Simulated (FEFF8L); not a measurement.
# Fine structure above the Zn K edge of CaZn₂Sb₂

CaZn₂Sb₂, trigonal, space group P3̄m1 (No. 164), a = 4.441 Å and c = 7.464 Å. The EXAFS of the Zn atoms was computed with FEFF from the structure: scattering paths within 5.6 Å, amplitude factor 0.9. Left: the oscillations, weighted by k². Right: the size of their Fourier transform over k from 3 to 14.5 1/Å. Ticks at the foot mark the neighbours' distances.

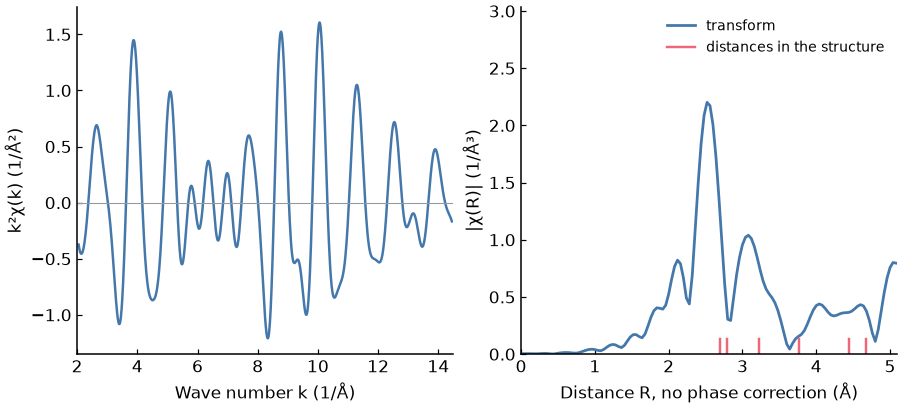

The nearest neighbours are three Sb at 2.70 Å, one Sb at 2.79 Å, three Zn at 3.22 Å and three Ca at 3.76 Å. The transform's peaks needn't stand at these distances: no phase correction is made, shells interfere, scattering over several neighbours adds peaks of its own, and a heavy neighbour alone can give two peaks. The highest peak lies at 2.53 Å. The curves are for 20 K; the thermal damping follows a Debye model with 180 K, an assumed value. One Debye temperature serves for all pairs, so stiff bonds are damped too much and soft ones too little.

The run (FEFF8L, EXAFS paths, CaZn2Sb2, core hole full) took 19 s on 1 thread of Arm Neoverse N1, shared host.
